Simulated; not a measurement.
# ZnS: symmetry broken, then relaxed and further scans, part 2 of 4

Aim: for ZnS, disturb the structure and relax it again and break the symmetry and see whether a relaxation comes back.

DFT PBE, scalar-relativistic, plane waves, PAW. The steps go on from the part before.

## 5. Relaxing from there

Contents of input.yaml:

```yaml
crystal:
  lattice:
    - [3.8467234448, 0.0, 0.0]
    - [-1.9233617224, 3.3313602246, 0.0]
    - [0.0, 0.0, 12.5902250307]
  atoms:
    - { symbol: Zn, position: [-0.0017863841, -0.0039694257, -0.0010037181] }
    - { symbol: Zn, position: [-0.0017863841, -0.0039694257, 0.4989962819] }
    - { symbol: Zn, position: [0.3315469492, 0.662697241, 0.2489704489] }
    - { symbol: Zn, position: [0.6648802825, 0.3293639076, 0.7489704489] }
    - { symbol: S, position: [-0.0017863841, -0.0039694257, 0.1862356327] }
    - { symbol: S, position: [0.0125046889, 0.02778598, 0.6946681529] }
    - { symbol: S, position: [0.3315469492, 0.662697241, 0.4365813765] }
    - { symbol: S, position: [0.6648802825, 0.3293639076, 0.9365813765] }
basis:
  ecutwfc: 420
kpoints:
  mp_grid: { grid: [6, 6, 2] }
hamiltonian:
  xc: pbe
scf:
  occupations: { method: gaussian, width: 0.05 }
output:
  forces: true
  stress: true
  eigenvalues: true
relax:
  adjacent_minimum: "off"
  f_tol: 0.01
  max_steps: 80
  cell: { stress_tol: 0.1 }
```

Command:

```sh
dft run input.yaml --threads 2 --pin off --max-ram 5120MiB --backend cpu --events-out ev --progress --plain --runs-dir out
```

Log:

```text
Warning: RAYON_NUM_THREADS=2 ignored (pool sized by the plan → 2); use --threads N
Engine: dft, x86_64-unknown-linux-gnu
Pseudopotentials: kind: paw
Pseudopotential: Zn, paw, valence charge 12, recommended cutoff 420 eV (normal), Zn.paw
Pseudopotential: S, paw, valence charge 6, recommended cutoff 420 eV (normal), S.paw
Functional definition: PBE
  parameter kappa = 0.804
  parameter beta = 0.06672455060314922
  exchange = pbe_x(kappa = kappa, mu = beta*pi^2/3)
  correlation = pbe_c(beta = beta)
Crystal: 8 atoms, lattice volume = 161.341 Å³
Basis set: ecut = 420 eV, 3139 PW (Γ), exchange–correlation on 54×54×180 points (8 copies of the dense FFT grid, shifted against one another)
Bands: 44, of which v1, the nominal top of the filled ones, is band 36 counted from 1 (35 counted from 0)
Symmetry: 1 space group operations
Space group: P1 (ITA 1), of the structure as read, at distance tolerance 5.4e-5 Å
k-points: 40 of 72 (time reversal used)
Non-local potential: Zn, projectors of the file, l = 0: 2, l = 1: 2, l = 2: 3, l = 3: 1
Non-local potential: S, projectors of the file, l = 0: 2, l = 1: 2, l = 2: 2
PAW form: soft (Blöchl's): semilocal exchange-correlation on the pseudo side does not see the compensation charge
PAW one-centre angular grid: Zn, 590 points (default); XC on 64 Gauss nodes
PAW one-centre angular grid: S, 110 points (default); XC on 64 Gauss nodes
Initial density: superposition of atomic densities (neutral atoms: chi_scale 0, normalization atom), corrected by the library's trained network
Initial wavefunctions: pseudopotential atomic-orbital guess
Functional: x = pbe(κ = 0.804, μ = 0.2195149727645171), c = pbe(β = 0.06672455060314922)
SCF iter   1: F=—  HF=-16890.833003 eV  |F-HF|=—  |Δ(HF+E_count)|=         —  Δρ=6.19e-4  dr2=2.34e-3  ethr=1.77e-3  ⟨swp⟩=8.8  Hψ=7732  notcnv=0
preconditioner: auto → Resta (q_TF=auto, 2.385 Å⁻¹)  ε∞=6.6  [insulator: Δε(μ)=2.001 eV  Ē_g=10.524 eV  σ=0.050 eV  W_gap=1.00  n_scr=38 (ndim 8)  ℏωp=24.8 eV  f_vac=0.037  D(μ)=0.00/eV (n_scr^D=0)  ε∞_Penn≈6.6]
SCF iter   2: F=—  HF=-16890.834372 eV  |F-HF|=—  |Δ(HF+E_count)|=   1.37e-3  Δρ=4.97e-4  dr2=8.00e-4  ethr=3.25e-6  ⟨swp⟩=2.0  Hψ=3386  notcnv=0
SCF iter   3: F=—  HF=-16890.834484 eV  |F-HF|=—  |Δ(HF+E_count)|=   1.12e-4  Δρ=4.31e-4  dr2=1.98e-4  ethr=1.11e-6  ⟨swp⟩=2.0  Hψ=2935  notcnv=0
SCF iter   4: F=—  HF=-16890.834371 eV  |F-HF|=—  |Δ(HF+E_count)|=   1.12e-4  Δρ=1.00e-4  dr2=2.53e-5  ethr=2.74e-7  ⟨swp⟩=2.0  Hψ=2935  notcnv=0
SCF iter   5: F=—  HF=-16890.834223 eV  |F-HF|=—  |Δ(HF+E_count)|=   1.48e-4  Δρ=4.75e-5  dr2=8.83e-6  ethr=3.51e-8  ⟨swp⟩=2.1  Hψ=2098  notcnv=0
SCF iter   6: F=—  HF=-16890.834223 eV  |F-HF|=—  |Δ(HF+E_count)|=   1.51e-7  Δρ=2.06e-5  dr2=1.23e-6  ethr=1.23e-8  ⟨swp⟩=2.0  Hψ=2134  notcnv=0
SCF iter   7: F=—  HF=-16890.834223 eV  |F-HF|=—  |Δ(HF+E_count)|=   2.68e-7  Δρ=1.83e-5  dr2=3.33e-7  ethr=1.70e-9  ⟨swp⟩=2.0  Hψ=3006  notcnv=0
SCF iter   8: F=-16890.834223 eV  HF=-16890.834223 eV  |F-HF|=2.19e-8  |Δ(HF+E_count)|=   1.55e-7  Δρ=2.97e-6  dr2=1.55e-8  ethr=1.39e-10  ⟨swp⟩=9.5  Hψ=7598  notcnv=0
SCF 1 converged in 8 iterations: F = -16890.834223 eV  dr2 = 1.55e-8
relax step   1: F+E_penalty+E_count = -16890.83422331 eV  Δ(F+E_penalty+E_count) = +0.000e0 eV  max|allowed force component| = 9.342e-1 eV/Å  Δτ_max = 0.0000 Å  P = +0.231 GPa  Ω = 161.341 Å³  (8 SCF iters, dr2 threshold 1.00e-7 eV, accepted)
Crystal: 8 atoms, lattice volume = 161.315 Å³
Basis set: ecut = 420 eV, 3145 PW (Γ), exchange–correlation on 54×54×180 points (8 copies of the dense FFT grid, shifted against one another)
Initial density: handed on by an earlier stage of this run
Initial wavefunctions: those handed on with the density
iter 1 solved again at ethr=9.43e-6 eV; its pass at ethr=3.10e-3 eV (dr2=6.79e-3 eV) is discarded
SCF iter   1: F=—  HF=-16890.899667 eV  |F-HF|=—  |Δ(HF+E_count)|=         —  Δρ=2.97e-3  dr2=7.00e-3  ethr=9.43e-6  ⟨swp⟩=2.4  Hψ=8330  notcnv=0
preconditioner: auto → Resta (q_TF=auto, 2.385 Å⁻¹)  ε∞=6.6  [insulator: Δε(μ)=2.036 eV  Ē_g=10.529 eV  σ=0.050 eV  W_gap=1.00  n_scr=38 (ndim 8)  ℏωp=24.8 eV  f_vac=0.035  D(μ)=0.00/eV (n_scr^D=0)  ε∞_Penn≈6.6]
SCF iter   2: F=—  HF=-16890.899094 eV  |F-HF|=—  |Δ(HF+E_count)|=   5.73e-4  Δρ=1.58e-3  dr2=2.11e-3  ethr=9.43e-6  ⟨swp⟩=2.0  Hψ=3002  notcnv=0
SCF iter   3: F=—  HF=-16890.899302 eV  |F-HF|=—  |Δ(HF+E_count)|=   2.09e-4  Δρ=6.94e-4  dr2=4.39e-4  ethr=2.93e-6  ⟨swp⟩=2.1  Hψ=3107  notcnv=0
SCF iter   4: F=—  HF=-16890.898933 eV  |F-HF|=—  |Δ(HF+E_count)|=   3.70e-4  Δρ=1.45e-4  dr2=3.13e-5  ethr=6.10e-7  ⟨swp⟩=2.0  Hψ=3037  notcnv=0
SCF iter   5: F=—  HF=-16890.898939 eV  |F-HF|=—  |Δ(HF+E_count)|=   6.61e-6  Δρ=2.85e-5  dr2=1.72e-6  ethr=4.35e-8  ⟨swp⟩=2.0  Hψ=2991  notcnv=0
SCF iter   6: F=-16890.898941 eV  HF=-16890.898941 eV  |F-HF|=7.98e-8  |Δ(HF+E_count)|=   1.45e-6  Δρ=1.08e-5  dr2=2.20e-7  ethr=1.11e-9  ⟨swp⟩=6.0  Hψ=7470  notcnv=0
SCF 2 converged in 6 iterations: F = -16890.898941 eV  dr2 = 2.20e-7
relax step   2: F+E_penalty+E_count = -16890.89894065 eV  Δ(F+E_penalty+E_count) = -6.472e-2 eV  max|allowed force component| = 3.913e-1 eV/Å  Δτ_max = 0.0902 Å  P = +0.109 GPa  Ω = 161.315 Å³  energy of the carried Pulay correction = +1.038e-5 eV  (6 SCF iters, dr2 threshold 8.00e-7 eV, accepted)
Crystal: 8 atoms, lattice volume = 161.445 Å³
Basis set: ecut = 420 eV, 3151 PW (Γ), exchange–correlation on 54×54×180 points (8 copies of the dense FFT grid, shifted against one another)
iter 1 solved again at ethr=6.64e-6 eV; its pass at ethr=3.10e-3 eV (dr2=4.78e-3 eV) is discarded
SCF iter   1: F=—  HF=-16890.922206 eV  |F-HF|=—  |Δ(HF+E_count)|=         —  Δρ=2.14e-3  dr2=5.00e-3  ethr=6.64e-6  ⟨swp⟩=2.5  Hψ=8303  notcnv=0
preconditioner: auto → Resta (q_TF=auto, 2.385 Å⁻¹)  ε∞=6.5  [insulator: Δε(μ)=2.044 eV  Ē_g=10.527 eV  σ=0.050 eV  W_gap=1.00  n_scr=38 (ndim 8)  ℏωp=24.8 eV  f_vac=0.035  D(μ)=0.00/eV (n_scr^D=0)  ε∞_Penn≈6.5]
SCF iter   2: F=—  HF=-16890.920939 eV  |F-HF|=—  |Δ(HF+E_count)|=   1.27e-3  Δρ=1.05e-3  dr2=1.27e-3  ethr=6.64e-6  ⟨swp⟩=2.5  Hψ=2967  notcnv=0
SCF iter   3: F=—  HF=-16890.920748 eV  |F-HF|=—  |Δ(HF+E_count)|=   1.90e-4  Δρ=3.48e-4  dr2=1.40e-4  ethr=1.77e-6  ⟨swp⟩=2.0  Hψ=2989  notcnv=0
SCF iter   4: F=—  HF=-16890.920556 eV  |F-HF|=—  |Δ(HF+E_count)|=   1.92e-4  Δρ=1.39e-4  dr2=3.52e-5  ethr=1.94e-7  ⟨swp⟩=2.0  Hψ=3037  notcnv=0
SCF iter   5: F=—  HF=-16890.920556 eV  |F-HF|=—  |Δ(HF+E_count)|=   3.26e-7  Δρ=3.86e-5  dr2=3.80e-6  ethr=4.89e-8  ⟨swp⟩=2.5  Hψ=3305  notcnv=0
SCF iter   6: F=-16890.920557 eV  HF=-16890.920557 eV  |F-HF|=1.08e-9  |Δ(HF+E_count)|=   9.26e-7  Δρ=1.05e-5  dr2=2.89e-7  ethr=1.11e-9  ⟨swp⟩=6.5  Hψ=7572  notcnv=0
SCF 3 converged in 6 iterations: F = -16890.920557 eV  dr2 = 2.89e-7
relax step   3: F+E_penalty+E_count = -16890.92055706 eV  Δ(F+E_penalty+E_count) = -2.162e-2 eV  max|allowed force component| = 5.278e-3 eV/Å  Δτ_max = 0.0428 Å  P = -0.019 GPa  Ω = 161.445 Å³  energy of the carried Pulay correction = -4.123e-5 eV  (6 SCF iters, dr2 threshold 8.00e-7 eV, accepted)
Initial wavefunctions: pseudopotential atomic-orbital guess (no wavefunctions were taken with the density)
iter 1 solved again at ethr=1.82e-7 eV; its pass at ethr=3.10e-3 eV (dr2=1.31e-4 eV) is discarded
SCF iter   1: F=—  HF=-16890.920613 eV  |F-HF|=—  |Δ(HF+E_count)|=         —  Δρ=5.74e-5  dr2=4.04e-7  ethr=1.82e-7  ⟨swp⟩=3.0  Hψ=12325  notcnv=0
preconditioner: auto → Resta (q_TF=auto, 2.385 Å⁻¹)  ε∞=6.6  [insulator: Δε(μ)=2.046 eV  Ē_g=10.525 eV  σ=0.050 eV  W_gap=1.00  n_scr=38 (ndim 8)  ℏωp=24.8 eV  f_vac=0.036  D(μ)=0.00/eV (n_scr^D=0)  ε∞_Penn≈6.6]
SCF iter   2: F=—  HF=-16890.920559 eV  |F-HF|=—  |Δ(HF+E_count)|=   5.33e-5  Δρ=2.92e-5  dr2=1.65e-7  ethr=5.61e-10  ⟨swp⟩=2.0  Hψ=3029  notcnv=0
SCF iter   3: F=—  HF=-16890.920586 eV  |F-HF|=—  |Δ(HF+E_count)|=   2.69e-5  Δρ=1.09e-5  dr2=6.69e-8  ethr=2.29e-10  ⟨swp⟩=2.0  Hψ=2839  notcnv=0
SCF iter   4: F=—  HF=-16890.920589 eV  |F-HF|=—  |Δ(HF+E_count)|=   2.84e-6  Δρ=4.29e-6  dr2=7.12e-9  ethr=9.29e-11  ⟨swp⟩=2.0  Hψ=3053  notcnv=0
SCF iter   5: F=—  HF=-16890.920590 eV  |F-HF|=—  |Δ(HF+E_count)|=   6.01e-7  Δρ=1.04e-6  dr2=7.57e-10  ethr=9.89e-12  ⟨swp⟩=2.0  Hψ=3187  notcnv=0
SCF iter   6: F=-16890.920590 eV  HF=-16890.920590 eV  |F-HF|=1.20e-9  |Δ(HF+E_count)|=   1.69e-8  Δρ=5.23e-7  dr2=2.42e-10  ethr=1.00e-12  ⟨swp⟩=5.7  Hψ=6927  notcnv=0
SCF 4 converged in 6 iterations: F = -16890.920590 eV  dr2 = 2.42e-10
relax step   4: F+E_penalty+E_count = -16890.92058981 eV  Δ(F+E_penalty+E_count) = -3.276e-5 eV  max|allowed force component| = 5.268e-3 eV/Å  Δτ_max = 0.0000 Å  P = -0.019 GPa  Ω = 161.445 Å³  stress off target by 3.51e-2 GPa  SCF on the basis re-selected at this cell (its energy is not comparable with the rows above)  (6 SCF iters)
basis re-selected at this cell: Δ(F+E_penalty+E_count) = -3.276e-5 eV, ΔP = -0.000 GPa vs the last step (what re-selecting the basis moved, of the pressure what is left beyond the Pulay correction that the steps carried, after the strain that the cell walked since its last selection, with what the two solves' SCF thresholds leave and, on support functions, any second-order correction that the steps lacked; it is no measure of the basis error at this ecutwfc). This SCF's stress stands 3.51e-2 GPa from its target on what of the cell is left free (relax.cell.stress_tol is 1.00e-1 GPa) and its largest allowed force component is 5.27e-3 eV/Å (relax.f_tol is 1.00e-2 eV/Å): within both
SCF converged after 6 iterations
Free energy (F): -16890.920590 eV
Harris-Foulkes:  -16890.920590 eV  (|F-HF|=1.20e-9)
Internal energy: -16890.920590 eV  (E = F + TS)
E sigma→0 (E₀):  -16890.920590 eV
Fermi energy:    6.527539 eV
--- Per-component energies (eV) ---
  E_band       = 4.865790
  E_kinetic    = 951.231765
  E_local      = -8229.110607  (includes V_loc(G=0)·N_el)
  E_nonlocal   = 2571.783944
  E_hartree    = 3439.462884
  E_xc         = -936.406036
  E_vxc        = -556.611962  (∫ρ·V_xc dr)
  E_paw        = -9715.200787  (= ΣΔE_a)
  E_vpaw       = -1611.352900  (= ΣTr[D̂ρ^β])
  E_aug_tail   = -0.001400  (compensation charges beyond the density's cutoff)
  E_ewald      = -4972.680353
  E_smearing   = -0.000000  (= −TS)
  E_closure    = -0.000000  (closes the sum)
  Σ components = -16890.920590   (vs F -16890.920590, Δ=0.00e0)
--- Forces (eV/Å), atoms counted from 1 ---
  atom   1  Zn     0.00008577    -0.00125251     0.00416079
  atom   2  Zn     0.00010516    -0.00175881     0.00287141
  atom   3  Zn     0.00001300    -0.00038237     0.00005030
  atom   4  Zn    -0.00146725     0.00526779    -0.00075505
  atom   5  S     -0.00001938     0.00058561    -0.00242415
  atom   6  S      0.00120165    -0.00280844    -0.00076245
  atom   7  S      0.00000027     0.00022378    -0.00077341
  atom   8  S      0.00008072     0.00012593    -0.00236875
  max |Σ_I F_I| component: 1.32e-6 eV/Å
--- Stress (GPa, compression-positive) ---
       -0.013041      -0.001405      -0.001080
       -0.001405      -0.024375       0.012421
       -0.001080       0.012421      -0.020690
  P = ⅓ Tr σ = -0.0194 GPa (-0.194 kbar)
--- Band table (eV; the first three rows and the last of 40) ---
  k-point 0: bands = ["-7.4942", "-7.0912", "-7.0835", "-6.6046", "-0.7472", "-0.7420", "-0.7417", "-0.7117", "-0.7036", "-0.7034", "-0.6954", "-0.6832", "-0.6829", "-0.6475", "-0.6474", "-0.2948", "-0.2946", "-0.2874", "-0.2873", "-0.2601", "-0.2601", "-0.2447", "-0.2445", "-0.0847", "0.3489", "2.7042", "2.7240", "4.6580", "4.6588", "5.0488", "5.0493", "5.0611", "5.0616", "5.4682", "5.5042", "5.5043", "7.5500", "8.6522", "8.8275", "9.0621", "11.8383", "11.8412", "11.9667", "12.1458"]
  k-point 1: bands = ["-7.3815", "-7.3810", "-6.7562", "-6.7556", "-0.7479", "-0.7477", "-0.7284", "-0.7280", "-0.7278", "-0.7277", "-0.6603", "-0.6603", "-0.6600", "-0.6597", "-0.4886", "-0.4884", "-0.2912", "-0.2911", "-0.2909", "-0.2908", "-0.2525", "-0.2524", "-0.2521", "-0.2520", "1.2361", "1.2362", "4.3770", "4.3773", "4.7695", "4.7703", "4.7707", "4.7715", "5.3652", "5.3656", "5.3659", "5.3660", "8.4036", "8.4038", "8.7713", "8.7718", "11.7725", "11.7733", "11.9972", "11.9995"]
  k-point 2: bands = ["-7.3195", "-6.9489", "-6.9409", "-6.5111", "-0.7540", "-0.7345", "-0.7106", "-0.7090", "-0.7058", "-0.6624", "-0.6544", "-0.6453", "-0.6417", "-0.6153", "-0.5972", "-0.3176", "-0.3092", "-0.3034", "-0.2800", "-0.2763", "-0.2613", "-0.2560", "-0.2355", "-0.0401", "0.5979", "2.5670", "2.5963", "3.5385", "4.0282", "4.1705", "4.2752", "4.3492", "4.7462", "4.7504", "5.2419", "5.2913", "8.6815", "9.6031", "9.6846", "9.9901", "11.0911", "11.1123", "11.6039", "12.2494"]
  k-point 39: bands = ["-6.5677", "-6.5670", "-6.3529", "-6.3526", "-0.7239", "-0.7235", "-0.6350", "-0.6348", "-0.6092", "-0.6088", "-0.4665", "-0.4662", "-0.4480", "-0.4478", "-0.3532", "-0.3530", "-0.2476", "-0.2474", "-0.2188", "-0.2185", "-0.1115", "-0.1110", "-0.0935", "-0.0930", "0.6913", "0.6926", "1.1274", "1.1285", "3.1048", "3.1068", "3.5323", "3.5328", "4.0524", "4.0533", "4.4429", "4.4435", "9.1934", "9.1948", "9.5070", "9.5072", "10.1820", "10.1847", "11.9881", "11.9901"]
--- Relaxed structure (3 steps of the walk, 3 accepted, 1 SCFs on fresh bases) ---
  F+E_penalty+E_count = -16890.92058981 eV   max|allowed force component| = 5.268e-3 eV/Å   (the final SCF, on the basis selected at the relaxed cell)
  cell:  # Å, volume = 161.4450 Å³
    - [3.847977736037263, 1.930574304792108e-5, 2.958503040663657e-5]
    - [-1.9239721487547126, 3.332553889448716, -0.0006953060512309031]
    - [9.683102923948892e-5, -0.0025718679390348462, 12.589646671331803]
  atoms:
    - { symbol: Zn, position: [9.0954911234428e-5, 0.00024003081443927716, 4.122698629436177e-5] }
    - { symbol: Zn, position: [0.00016694257579524433, 0.00039128618393277447, 0.5000410980941516] }
    - { symbol: Zn, position: [0.33338553449599284, 0.6668025948654307, 0.2500334157540548] }
    - { symbol: Zn, position: [0.6664231496667121, 0.33264743283623904, 0.7500488002491961] }
    - { symbol: S, position: [1.271866728226814e-5, 5.5253838898263214e-5, 0.18728499250313935] }
    - { symbol: S, position: [-0.00019996426252143407, -0.00046482560860624253, 0.6872769315368416] }
    - { symbol: S, position: [0.3334306018339983, 0.6669025771409283, 0.4376268344206308] }
    - { symbol: S, position: [0.6666900621115059, 0.3334256500287376, 0.9376467006556918] }
```

It took 29 s on 2 threads of Intel Xeon 6975P-C (Granite Rapids), shared host; peak memory 0.59 GiB.

The steps of the relaxation:

| step | energy from step 1 (eV/cell) | largest force component (eV/Å) | pressure (GPa) | volume (Å³) |
| --- | --- | --- | --- | --- |
| 1 | 0.0000 | 0.9342 | 0.23 | 161.34 |
| 2 | -0.0647 | 0.3913 | 0.11 | 161.32 |
| 3 | -0.0863 | 0.0053 | -0.02 | 161.44 |
| 4 | -0.0864 | 0.0053 | -0.02 | 161.44 |

Step 1 is the start. Step 4 repeats the geometry before it on a plane-wave basis chosen anew for that cell, so its energy need not be comparable with the rows above.

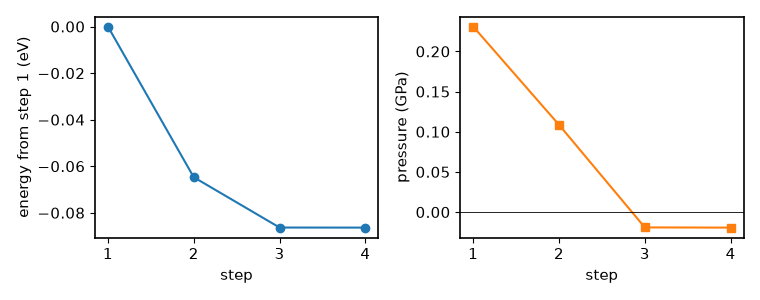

Energy and pressure along the relaxation.

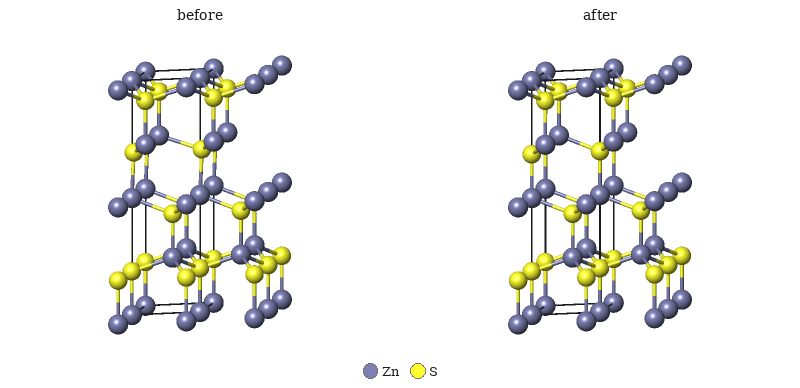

The structure before (left) and after (right) the relaxation, drawn at the same scale.

|  | before | after | change |
| --- | --- | --- | --- |
| a (Å) | 3.847 | 3.848 | 0.0 % |
| b (Å) | 3.847 | 3.848 | 0.0 % |
| c (Å) | 12.590 | 12.590 | 0.0 % |
| α (°) | 90.00 | 90.02 | 0.0 % |
| volume (Å³/atom) | 20.17 | 20.18 | +0.1 % |
| shortest distance (Å) | 2.270 | 2.356 | +3.8 % |
| space group (0.01 Å) | P1 | P6_3mc | changed |

[end of part 2 of 4]
